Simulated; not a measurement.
# F− with C₃H₆: superposition error and deformation

How much of this pair's binding is borrowed basis, and how much do the fragments pay to take the shapes they have in the pair?

Program: an electronic-structure code, Gaussian basis. Level of theory: PBE0-D4 structures, single points in def2-TZVPPD. These are calculated values, not measurements.

Levels: PBE-D4, revPBE-D4, BLYP-D4, r2SCAN-D4, B97M-V, PBE0-D4, B3LYP-D4, HSE06-D4, wB97X-V, wB97M-V, B2PLYP, Hartree-Fock, MP2, CCSD, CCSD(T).

Cores are frozen in the correlated methods. B3LYP uses VWN-RPA correlation. B2PLYP carries no dispersion term here.

129 further runs of the same task are left out: 129 set aside as unsound or not needed. Runs told in other sessions of the task aren't counted.

## 1. Where the work starts

The relaxed pair: 10 atoms, charge -1, spin multiplicity 1.

Atoms are counted from 1 here; the program's logs count them from 0.

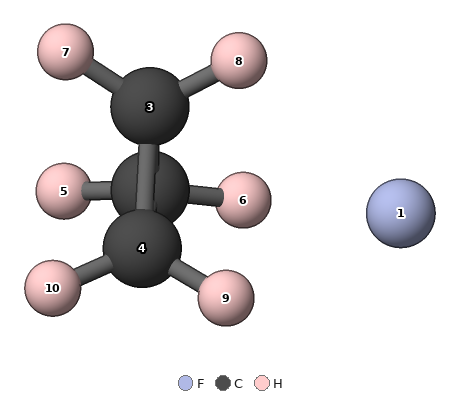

As it starts; fluorine light blue, carbon dark grey, hydrogen pink; atoms are numbered from 1 in the order of the file.

As a file:

```
F     1.0688    0.1737   -2.7374
C    -0.4530    0.4339   -0.3604
C     0.4490    0.3579    0.8338
C    -0.3752   -0.8329    0.4363
H    -1.3591    1.0251   -0.2527
H     0.0508    0.4173   -1.3551
H     0.1732    0.8762    1.7481
H     1.5144    0.3276    0.6342
H     0.1326   -1.6686   -0.0321
H    -1.2017   -1.1100    1.0851
```

Atoms 1 to 1 are fragment A (F−), the rest fragment B (C₃H₆). From earlier runs, pair energy (eV) and counterpoise interaction (kcal/mol):

```csv
method,E(pair),interaction
PBE-D4,-5921.14755,-11.99
revPBE-D4,-5926.77759,-11.20
BLYP-D4,-5926.41890,-10.89
r2SCAN-D4,-5924.76996,-12.02
B97M-V,-5927.00898,-11.35
PBE0-D4,-5921.46471,-11.85
B3LYP-D4,-5928.54158,-11.20
HSE06-D4,-5921.12832,-11.86
wB97X-V,-5926.12414,-10.59
wB97M-V,-5925.40354,-10.89
B2PLYP,-5923.47336,-10.04
Hartree-Fock,-5893.18173,-7.66
MP2,-5915.22016,-10.03
CCSD(T),-5916.77505,-10.29
```

First each fragment is run alone in its own basis, frozen in the shape it has in the pair (a, b).

## 2. wB97X-V/def2-TZVPPD

a/in.yaml

```yaml
crystal:
  periodic: [false, false, false]
  atoms:
    - {symbol: F, position_ang: [1.068837, 0.173657, -2.737448]}
basis:
  gaussian: {orbitals: "def2-TZVPPD.json"}
total_charge: -1
hamiltonian: {xc: {name: wB97X-V}}
```

b/in.yaml

```yaml
crystal:
  periodic: [false, false, false]
  atoms:
    - {symbol: C, position_ang: [-0.453008, 0.433865, -0.360371]}
    - {symbol: C, position_ang: [0.449027, 0.357884, 0.833790]}
    - {symbol: C, position_ang: [-0.375228, -0.832896, 0.436325]}
    - {symbol: H, position_ang: [-1.359060, 1.025099, -0.252657]}
    - {symbol: H, position_ang: [0.050775, 0.417253, -1.355060]}
    - {symbol: H, position_ang: [0.173216, 0.876245, 1.748107]}
    - {symbol: H, position_ang: [1.514364, 0.327595, 0.634177]}
    - {symbol: H, position_ang: [0.132648, -1.668573, -0.032090]}
    - {symbol: H, position_ang: [-1.201673, -1.110030, 1.085126]}
basis:
  gaussian: {orbitals: "def2-TZVPPD.json"}
hamiltonian: {xc: {name: wB97X-V}}
```

The basis file named in the input lies beside it (Basis Set Exchange, JSON).

Each run has its own folder and the same command.

Launch:

```bash
> dft run in.yaml --threads 4 --pin off --events-out ev --progress --plain --max-ram 9574MiB
```

Output in a:

```text
Functional definition: wB97X-V
  name "wB97X-V"
  cite "Mardirossian & Head-Gordon, Phys. Chem. Chem. Phys. 16, 9904 (2014) doi:10.1039/C3CP54374A"
  cite "Becke, J. Chem. Phys. 107, 8554 (1997) doi:10.1063/1.475007"
  cite "Vydrov & Van Voorhis, J. Chem. Phys. 133, 244103 (2010) doi:10.1063/1.3521275"
  parameter omega = 0.3/bohr
  parameter cx = 0.167
  parameter cx1 = 0.603
  parameter cx2 = 1.194
  parameter css0 = 0.556
  parameter css1 = -0.257
  parameter cos0 = 1.219
  parameter cos1 = -1.850
  parameter b = 6.0
  parameter c = 0.01
  exchange = spin_sum(e_x_unif_sr(omega)*poly(b97_u_x, 1 - cx, cx1, cx2)) + cx*exact_x_sr(omega) + exact_x_lr(omega)
  correlation = spin_sum(e_c_pw_same_spin*poly(b97_u_same, css0, css1))
      + integral(e_c_pw_opposite_spin*poly(b97_u_opposite, cos0, cos1)) + vv10(b, c)
197 factors; their error is unknown
52 factors; integrals over basis functions are off by at most 4.8e-5 eV
mean field evaluation 1: about -2705.5467 eV, gradient 8.9e1 eV
mean field evaluation 2: about -2701.9389 eV, gradient 1.2e2 eV
mean field evaluation 4: about -2717.2989 eV, gradient 4.7e-1 eV
mean field evaluation 8: about -2717.3078 eV, gradient 1.7e-3 eV
mean field -2717.30775250 eV, -99.8592180471 hartree, gradient 5.3e-5 eV, S^2 0.000000; 0 other end points of the search recorded, 0 dependent functions left out
reference -2717.30775130 eV, -99.8592180030 hartree; 5, 5 occupied and 35, 35 virtual orbitals, 197 factors
Total energy: -2717.30775130 eV, -99.8592180030 hartree
```

b printed, shortened:

```text
[... 5 set-up lines as earlier in the session ...]
[...]
      + integral(e_c_pw_opposite_spin*poly(b97_u_opposite, cos0, cos1)) + vv10(b, c)
876 factors; their error is unknown
297 factors; integrals over basis functions are off by at most 1.4e-5 eV
[...]
mean field -3208.35500557 eV, -117.9048717536 hartree, gradient 5.6e-5 eV, S^2 0.000000; 0 other end points of the search recorded, 0 dependent functions left out
reference -3208.35500386 eV, -117.9048716909 hartree; 12, 12 occupied and 201, 201 virtual orbitals, 876 factors
Total energy: -3208.35500386 eV, -117.9048716909 hartree
```

Times: 0.2 s (a), 3.3 s (b) on 4 threads of Arm Neoverse V2, shared host.

## 3. wB97M-V/def2-TZVPPD

The same edit goes into each in.yaml of step 2 (a, b):

```diff
-hamiltonian: {xc: {name: wB97X-V}}
+hamiltonian: {xc: {name: wB97M-V}}
```

The same command starts each run, in its folder.

Launch:

```bash
> dft run in.yaml --threads 4 --pin off --events-out ev --progress --plain --max-ram 9574MiB
```

a printed, shortened:

```text
Functional definition: wB97M-V
  name "wB97M-V"
  cite "Mardirossian & Head-Gordon, J. Chem. Phys. 144, 214110 (2016) doi:10.1063/1.4952647"
[... 2 set-up lines as earlier in the session ...]
  # Of w^i u^j: cxij and so on, Table III.
[...]
  gx(w, u) = 1 - cx + cx01*u + cx10*w
  gss(w, u) = css00 + css04*u^4 + css10*w + css20*w^2 + css43*w^4*u^3
  gos(w, u) = cos00 + cos10*w + (cos20 + cos21*u)*w^2 + (cos60 + cos61*u)*w^6
[...]
      + integral(e_c_pw_mod_opposite_spin*gos(b97_w_opposite, b97_u_opposite)) + vv10(b, c)
197 factors; their error is unknown
52 factors; integrals over basis functions are off by at most 4.8e-5 eV
[...]
mean field -2717.60186938 eV, -99.8700266432 hartree, gradient 1.8e-5 eV, S^2 0.000000; 0 other end points of the search recorded, 0 dependent functions left out
reference -2717.60189901 eV, -99.8700277317 hartree; 5, 5 occupied and 35, 35 virtual orbitals, 197 factors
Total energy: -2717.60189901 eV, -99.8700277317 hartree
```

Log of b, shortened:

```text
[... 5 set-up lines as earlier in the session ...]
  # Of w^i u^j: cxij and so on, Table III.
[...]
  gx(w, u) = 1 - cx + cx01*u + cx10*w
  gss(w, u) = css00 + css04*u^4 + css10*w + css20*w^2 + css43*w^4*u^3
  gos(w, u) = cos00 + cos10*w + (cos20 + cos21*u)*w^2 + (cos60 + cos61*u)*w^6
[...]
      + integral(e_c_pw_mod_opposite_spin*gos(b97_w_opposite, b97_u_opposite)) + vv10(b, c)
876 factors; their error is unknown
297 factors; integrals over basis functions are off by at most 1.4e-5 eV
[...]
mean field -3207.32748255 eV, -117.8671109790 hartree, gradient 6.8e-5 eV, S^2 0.000000; 0 other end points of the search recorded, 0 dependent functions left out
reference -3207.32752851 eV, -117.8671126682 hartree; 12, 12 occupied and 201, 201 virtual orbitals, 876 factors
Total energy: -3207.32752851 eV, -117.8671126682 hartree
```

They took 0.2 s (a), 3.7 s (b) on 4 threads of Arm Neoverse V2, shared host.

## 4. B2PLYP/def2-TZVPPD

Each input of step 3 (a, b) changes in the same lines:

```diff
-hamiltonian: {xc: {name: wB97M-V}}
+hamiltonian: {xc: {name: B2PLYP}}
```

Each run has its own folder and the same command.

Launch:

```bash
> dft run in.yaml --threads 4 --pin off --events-out ev --progress --plain --max-ram 9574MiB
```

a printed, shortened:

```text
Functional definition: B2PLYP
  name "B2PLYP"
  cite "Grimme, J. Chem. Phys. 124, 034108 (2006) doi:10.1063/1.2148954"
  cite "Becke, Phys. Rev. A 38, 3098 (1988) doi:10.1103/PhysRevA.38.3098"
  cite "Lee, Yang & Parr, Phys. Rev. B 37, 785 (1988) doi:10.1103/PhysRevB.37.785"
[...]
257 factors; integrals over basis functions are off by at most 1.5e-4 eV
[...]
mean field -2714.40500266 eV, -99.7525439580 hartree, gradient 9.1e-6 eV, S^2 0.000000; 0 other end points of the search recorded, 0 dependent functions left out
1 core orbitals not correlated: weight in the atoms' cores, before any rotation towards them, 1.000 or more for the frozen orbitals, at most 0.000 for the correlated occupied ones
reference -2714.40510179 eV, -99.7525476009 hartree; 4, 4 occupied and 35, 35 virtual orbitals, 257 factors
second order -9.42534965 eV of doubles, -0.00000000 eV of singles
Total energy: -2716.94994619 eV, -99.8460689078 hartree
```

Log of b, shortened:

```text
[... 5 set-up lines as earlier in the session ...]
[...]
1206 factors; integrals over basis functions are off by at most 9.4e-4 eV
[...]
mean field -3201.49015052 eV, -117.6525929835 hartree, gradient 2.5e-6 eV, S^2 0.000000; 0 other end points of the search recorded, 0 dependent functions left out
3 core orbitals not correlated: weight in the atoms' cores, before any rotation towards them, 1.000 or more for the frozen orbitals, at most 0.000 for the correlated occupied ones
reference -3201.49029462 eV, -117.6525982793 hartree; 9, 9 occupied and 201, 201 virtual orbitals, 1206 factors
second order -16.98482737 eV of doubles, -0.00000000 eV of singles
Total energy: -3206.07619801 eV, -117.8211271205 hartree
```

They took 0.15 s (a), 2.4 s (b) on 4 threads of Arm Neoverse V2, shared host.

## 5. B97M-V/def2-TZVPPD

Each input of step 4 (a, b) changes in the same lines:

```diff
-hamiltonian: {xc: {name: B2PLYP}}
+hamiltonian: {xc: {name: B97M-V}}
```

Each run has its own folder and the same command.

Launch:

```bash
> dft run in.yaml --threads 4 --pin off --events-out ev --progress --plain --max-ram 9574MiB
```

Log of a, shortened:

```text
Functional definition: B97M-V
  name "B97M-V"
  cite "Mardirossian & Head-Gordon, J. Chem. Phys. 142, 074111 (2015) doi:10.1063/1.4907719"
[... 2 set-up lines as earlier in the session ...]
  # Of w^i u^j: cxij and so on, Table III.
[...]
  gx(w, u) = cx00 + cx01*u + cx02*u^2 + (cx10 + cx11*u)*w
  gss(w, u) = css00 + css02*u^2 + css10*w + (css32*w^3 + css42*w^4)*u^2
  gos(w, u) = cos00 + cos01*u + cos03*u^3 + cos10*w + cos32*w^3*u^2
[...]
      + integral(e_c_pw_mod_opposite_spin*gos(b97_w_opposite, b97_u_opposite)) + vv10(b, c)
197 factors; their error is unknown
[...]
mean field -2717.16474812 eV, -99.8539627329 hartree, gradient 8.6e-6 eV, S^2 0.000000; 0 other end points of the search recorded, 0 dependent functions left out
reference -2717.16478331 eV, -99.8539640264 hartree; 5, 5 occupied and 35, 35 virtual orbitals, 197 factors
Total energy: -2717.16478331 eV, -99.8539640264 hartree
```

b printed, shortened:

```text
[... 5 set-up lines as earlier in the session ...]
  # Of w^i u^j: cxij and so on, Table III.
[...]
  gx(w, u) = cx00 + cx01*u + cx02*u^2 + (cx10 + cx11*u)*w
  gss(w, u) = css00 + css02*u^2 + css10*w + (css32*w^3 + css42*w^4)*u^2
  gos(w, u) = cos00 + cos01*u + cos03*u^3 + cos10*w + cos32*w^3*u^2
[...]
      + integral(e_c_pw_mod_opposite_spin*gos(b97_w_opposite, b97_u_opposite)) + vv10(b, c)
876 factors; their error is unknown
[...]
mean field -3209.34889552 eV, -117.9413965355 hartree, gradient 1.3e-5 eV, S^2 0.000000; 0 other end points of the search recorded, 0 dependent functions left out
reference -3209.34894715 eV, -117.9413984330 hartree; 12, 12 occupied and 201, 201 virtual orbitals, 876 factors
Total energy: -3209.34894715 eV, -117.9413984330 hartree
```

They took 0.15 s (a), 4 s (b) on 4 threads of Arm Neoverse V2, shared host.

## 6. CCSD(T)/def2-TZVPPD

Each input of step 5 (a, b) changes in the same lines:

```diff
-hamiltonian: {xc: {name: B97M-V}}
+correlation: {method: ccsd_t}
```

The same command starts each run, in its folder.

Launch:

```bash
> dft run in.yaml --threads 4 --pin off --events-out ev --progress --plain --max-ram 9574MiB
```

Output in a, shortened:

```text
Functional definition: HF
  name "HF"
  cite "Fock, Z. Phys. 61, 126 (1930) doi:10.1007/BF01340294"
  parent pbe
[...]
257 factors; integrals over basis functions are off by at most 1.5e-4 eV
[...]
mean field -2706.33087263 eV, -99.4558251521 hartree, gradient 3.0e-6 eV, S^2 0.000000; 0 other end points of the search recorded, 0 dependent functions left out
1 core orbitals not correlated: weight in the atoms' cores, before any rotation towards them, 1.000 or more for the frozen orbitals, at most 0.000 for the correlated occupied ones
reference -2706.33087263 eV, -99.4558251521 hartree; 4, 4 occupied and 35, 35 virtual orbitals, 257 factors
second order -7.81390746 eV of doubles, -0.00000000 eV of singles
cycle   1  -7.41661809 eV  change    4.0e-1 eV  update   9.9e-2
[...]
cycle   9  -7.66117948 eV  change    1.9e-6 eV  update   3.4e-6
perturbative correction -0.25873591 eV, -0.0095083692 hartree
Total energy: -2714.25078801 eV, -99.7468766742 hartree
```

b printed, shortened:

```text
[... 4 set-up lines as earlier in the session ...]
[...]
1206 factors; integrals over basis functions are off by at most 9.4e-4 eV
[...]
mean field -3186.51673152 eV, -117.1023299848 hartree, gradient 1.9e-6 eV, S^2 0.000000; 0 other end points of the search recorded, 0 dependent functions left out
3 core orbitals not correlated: weight in the atoms' cores, before any rotation towards them, 1.000 or more for the frozen orbitals, at most 0.000 for the correlated occupied ones
reference -3186.51673152 eV, -117.1023299848 hartree; 9, 9 occupied and 201, 201 virtual orbitals, 1206 factors
second order -14.08878630 eV of doubles, -0.00000000 eV of singles
cycle   1  -14.53559822 eV  change   -4.5e-1 eV  update   6.8e-2
[...]
cycle   8  -14.92206721 eV  change   -7.9e-6 eV  update   9.6e-6
perturbative correction -0.60409472 eV, -0.0222000713 hartree
Total energy: -3202.04289344 eV, -117.6729059115 hartree
```

Wall times: 0.15 s (a), 25 s (b) on 4 threads of Arm Neoverse V2, shared host; peak memory 3.1 GiB.

## 7. Relaxing C₃H₆ alone

relax-b/in.yaml

```yaml
crystal:
  periodic: [false, false, false]
  atoms:
    - {symbol: C, position_ang: [-0.453008, 0.433865, -0.360371]}
    - {symbol: C, position_ang: [0.449027, 0.357884, 0.833790]}
    - {symbol: C, position_ang: [-0.375228, -0.832896, 0.436325]}
    - {symbol: H, position_ang: [-1.359060, 1.025099, -0.252657]}
    - {symbol: H, position_ang: [0.050775, 0.417253, -1.355060]}
    - {symbol: H, position_ang: [0.173216, 0.876245, 1.748107]}
    - {symbol: H, position_ang: [1.514364, 0.327595, 0.634177]}
    - {symbol: H, position_ang: [0.132648, -1.668573, -0.032090]}
    - {symbol: H, position_ang: [-1.201673, -1.110030, 1.085126]}
basis:
  gaussian: {orbitals: def2-TZVP}
hamiltonian: {xc: pbe0, dispersion: d4}
relax: {f_tol: 0.005, max_steps: 200}
```

Launch:

```bash
> dft run in.yaml --threads 4 --pin off --events-out ev --progress --plain --max-ram 9574MiB
```

Log, shortened:

```text
Functional definition: PBE0
  name "PBE0"
  cite "Adamo & Barone, J. Chem. Phys. 110, 6158 (1999) doi:10.1063/1.478522"
  cite "Perdew, Burke & Ernzerhof, Phys. Rev. Lett. 77, 3865 (1996) doi:10.1103/PhysRevLett.77.3865"
[... 1 set-up line as earlier in the session ...]
[...]
804 factors; their error is unknown
[...]
mean field -3205.20387783 eV, -117.7890699452 hartree, gradient 7.0e-6 eV, S^2 0.000000; 0 other end points of the search recorded, 0 dependent functions left out
[...]
reference -3205.20390284 eV, -117.7890708642 hartree; 12, 12 occupied and 117, 117 virtual orbitals, 804 factors
relax step   1: F+E_penalty+E_count = -3205.29471297 eV  Δ(F+E_penalty+E_count) = +0.000e0 eV  max|allowed force component| = 8.597e-1 eV/Å  Δτ_max = 0.0000 Å  (25 SCF iters, accepted)
[...]
Total energy: -3205.33215676 eV, -117.7937841089 hartree
Atom 0 at    -0.450181     0.430317    -0.355539 Å, force     0.001866     0.000065    -0.004078 eV/Å
Atom 1 at     0.457630     0.349421     0.832169 Å, force     0.000240     0.003772     0.001647 eV/Å
Atom 2 at    -0.363954    -0.837507     0.435978 Å, force    -0.003681    -0.001891    -0.000223 eV/Å
Atom 3 at    -1.351071     1.024976    -0.268873 Å, force     0.002858    -0.003098     0.003372 eV/Å
Atom 4 at     0.001005     0.446541    -1.339791 Å, force    -0.000954     0.000660     0.000080 eV/Å
Atom 5 at     0.173636     0.888518     1.727279 Å, force    -0.000048     0.000875     0.000197 eV/Å
Atom 6 at     1.525164     0.311465     0.654892 Å, force     0.000390     0.000117    -0.000358 eV/Å
Atom 7 at     0.144960    -1.682492    -0.010681 Å, force     0.000157    -0.000223    -0.000471 eV/Å
Atom 8 at    -1.206128    -1.104798     1.061915 Å, force    -0.000828    -0.000276    -0.000164 eV/Å
Dipole moment:     0.000052    -0.000057     0.000058 e Å
```

It took 4.1 s on 4 threads of Arm Neoverse V2, shared host.

Along the way:

```csv
step,energy from step 1 (eV),largest force component (eV/Å)
1,0.0000,0.8597
2,-0.0340,0.2197
3,-0.0373,0.0818
4,-0.0374,0.0041
```

Distances of close pairs at the start and the end, largest changes first:

```csv
bond,before (Å),after (Å),change (Å)
C1–H5,1.115,1.083,-0.032
C2–C3,1.502,1.497,-0.005
C1–H4,1.087,1.083,-0.004
C3–H9,1.087,1.083,-0.004
C2–H6,1.087,1.083,-0.004
C3–H8,1.084,1.083,-0.001
C2–H7,1.084,1.083,-0.001
C1–C2,1.498,1.497,-0.001
```

## 8. PBE-D4/def2-TZVPPD

free-b/in.yaml

```yaml
crystal:
  periodic: [false, false, false]
  atoms:
    - {symbol: C, position_ang: [-0.450181, 0.430317, -0.355539]}
    - {symbol: C, position_ang: [0.457630, 0.349421, 0.832169]}
    - {symbol: C, position_ang: [-0.363954, -0.837507, 0.435978]}
    - {symbol: H, position_ang: [-1.351071, 1.024976, -0.268873]}
    - {symbol: H, position_ang: [0.001005, 0.446541, -1.339791]}
    - {symbol: H, position_ang: [0.173636, 0.888518, 1.727279]}
    - {symbol: H, position_ang: [1.525164, 0.311465, 0.654892]}
    - {symbol: H, position_ang: [0.144960, -1.682492, -0.010681]}
    - {symbol: H, position_ang: [-1.206128, -1.104798, 1.061915]}
basis:
  gaussian: {orbitals: "def2-TZVPPD.json"}
hamiltonian: {xc: pbe, dispersion: d4}
```

Launch:

```bash
> dft run in.yaml --threads 4 --pin off --events-out ev --progress --plain --max-ram 9574MiB
```

Log:

```text
Functional definition: PBE
  name "PBE"
[... 2 set-up lines as earlier in the session ...]
  parameter kappa = 0.804
  parameter beta = 0.06672455060314922
  exchange = pbe_x(kappa = kappa, mu = beta*pi^2/3)
  correlation = pbe_c(beta = beta)
876 factors; their error is unknown
mean field evaluation 1: about -3192.4876 eV, gradient 7.1e1 eV
mean field evaluation 2: about -3163.2262 eV, gradient 1.3e2 eV
mean field evaluation 4: about -3204.7242 eV, gradient 2.0e0 eV
mean field evaluation 8: about -3204.7352 eV, gradient 1.4e-2 eV
mean field evaluation 16: about -3204.6940 eV, gradient 9.8e-5 eV
mean field -3204.69404578 eV, -117.7703339629 hartree, gradient 3.2e-5 eV, S^2 0.000000; 0 other end points of the search recorded, 0 dependent functions left out
reference -3204.69408567 eV, -117.7703354287 hartree; 12, 12 occupied and 201, 201 virtual orbitals, 876 factors
Total energy: -3204.80530303 eV, -117.7744225913 hartree
```

Wall time 1.1 s (4 threads of Arm Neoverse V2, shared host).

## 9. r2SCAN-D4/def2-TZVPPD

free-b/in.yaml, as its differences from that of step 8:

```diff
@@ -14,2 +14,2 @@
   gaussian: {orbitals: "def2-TZVPPD.json"}
-hamiltonian: {xc: pbe, dispersion: d4}
+hamiltonian: {xc: r2scan, dispersion: d4}
```

Launch:

```bash
> dft run in.yaml --threads 4 --pin off --events-out ev --progress --plain --max-ram 9574MiB
```

Log:

```text
Functional definition: r2SCAN
  name "r2SCAN"
  cite "Furness, Kaplan, Ning, Perdew & Sun, J. Phys. Chem. Lett. 11, 8208 (2020) doi:10.1021/acs.jpclett.0c02405"
  cite "Furness, Kaplan, Ning, Perdew & Sun, J. Phys. Chem. Lett. 11, 9248 (2020) doi:10.1021/acs.jpclett.0c03077"
  parent r2scan
  parameter k0 = 0.174
  parameter k1 = 0.065
  parameter a1 = 4.9479
  exchange = r2scan_x(k0 = k0, k1 = k1, a1 = a1)
  correlation = r2scan_c
876 factors; their error is unknown
mean field evaluation 1: about -3197.1837 eV, gradient 6.5e1 eV
mean field evaluation 2: about -3185.0374 eV, gradient 9.4e1 eV
mean field evaluation 4: about -3207.2236 eV, gradient 1.1e0 eV
mean field evaluation 8: about -3207.1896 eV, gradient 7.6e-1 eV
mean field evaluation 16: about -3207.1903 eV, gradient 4.2e-5 eV
mean field -3207.19030687 eV, -117.8620698659 hartree, gradient 4.7e-5 eV, S^2 0.000000; 0 other end points of the search recorded, 0 dependent functions left out
reference -3207.19031700 eV, -117.8620702379 hartree; 12, 12 occupied and 201, 201 virtual orbitals, 876 factors
Total energy: -3207.21675984 eV, -117.8630419945 hartree
```

Run time: 2 s. Hardware: 4 threads of Arm Neoverse V2, shared host.

## 10. PBE0-D4/def2-TZVPPD

free-b/in.yaml, as its differences from that of step 9:

```diff
@@ -14,2 +14,3 @@
   gaussian: {orbitals: "def2-TZVPPD.json"}
-hamiltonian: {xc: r2scan, dispersion: d4}
+hamiltonian: {xc: pbe0, dispersion: d4}
+output: {orbitals: {seedname: orbitals}}
```

Launch:

```bash
> dft run in.yaml --threads 4 --pin off --events-out ev --progress --plain --max-ram 9574MiB
```

Log, shortened:

```text
[... 5 set-up lines as earlier in the session ...]
  parameter a = 0.25
[... 2 set-up lines as earlier in the session ...]
  exchange = (1 - a)*pbe_x(kappa = kappa, mu = beta*pi^2/3) + a*exact_x
[... 1 set-up line as earlier in the session ...]
876 factors; their error is unknown
mean field evaluation 1: about -3197.7113 eV, gradient 5.7e1 eV
mean field evaluation 2: about -3192.7835 eV, gradient 7.1e1 eV
mean field evaluation 4: about -3205.3200 eV, gradient 6.3e-1 eV
mean field evaluation 8: about -3205.2997 eV, gradient 4.0e-3 eV
mean field -3205.29966522 eV, -117.7925900668 hartree, gradient 4.8e-5 eV, S^2 0.000000; 0 other end points of the search recorded, 0 dependent functions left out
reference -3205.29969183 eV, -117.7925910446 hartree; 12, 12 occupied and 201, 201 virtual orbitals, 876 factors
Total energy: -3205.39050690 eV, -117.7959284368 hartree
```

Wall time 1.2 s (4 threads of Arm Neoverse V2, shared host).

(Continued in part 2 of 2.)
